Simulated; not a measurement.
# SiO₂: zone-centre modes as displacements

Stishovite (SiO₂, space group P4₂/mnm, No. 136). The arrows show how the atoms move in two of the vibrations at the zone centre; half a period later all arrows turn round. Modes computed with PBEsol from force constants that density-functional perturbation theory gave on 2 × 2 × 4 wavevectors (a plane-wave cutoff of 420 eV and 6 × 6 × 8 k-points), at the computed lattice constants.

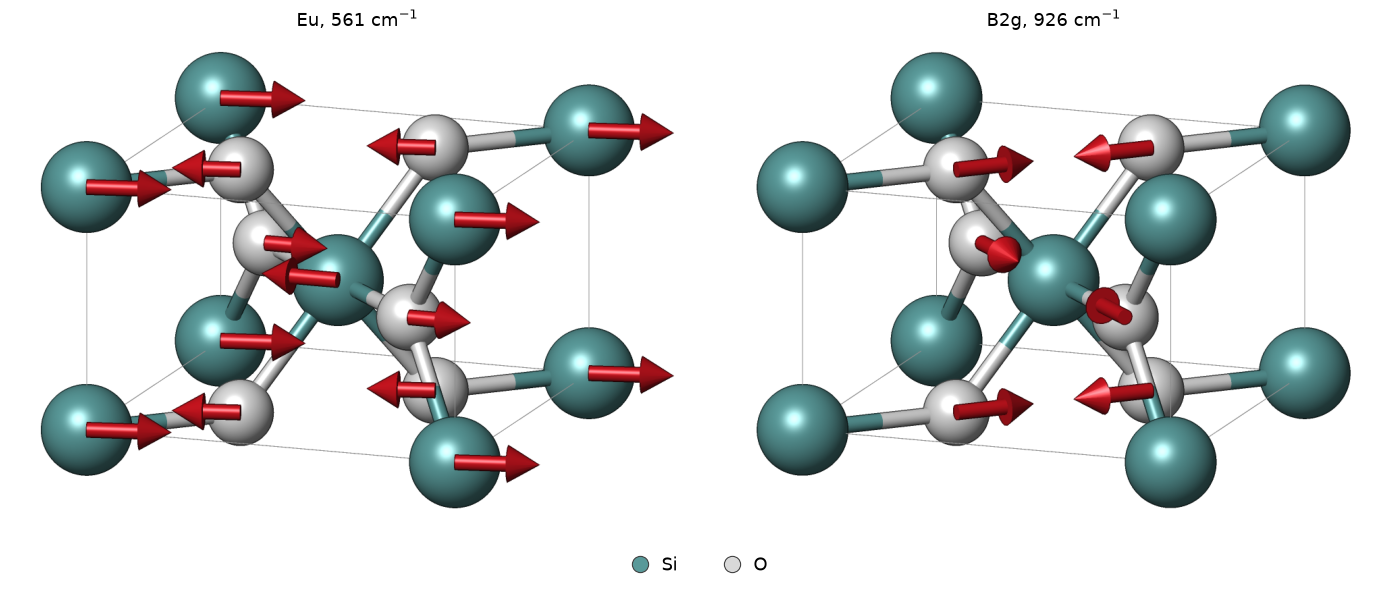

- The Eu mode at 561 cm⁻¹ is twofold, so the motion can also point elsewhere; in it Si has 57 % of the kinetic energy. It absorbs infrared light.
- The B2g mode at 926 cm⁻¹: only O atoms move. It absorbs no infrared light.
- The electric field that a polar vibration sets up near the zone centre splits off a longitudinal mode at a higher frequency, which isn't drawn here.

Run time: 2 min on 4 threads of Arm Neoverse V1, shared host (DFPT phonons, PBEsol, SiO2, 6 atoms, k-mesh 6×6×8, cutoff 420 eV, q-mesh 2×2×4).
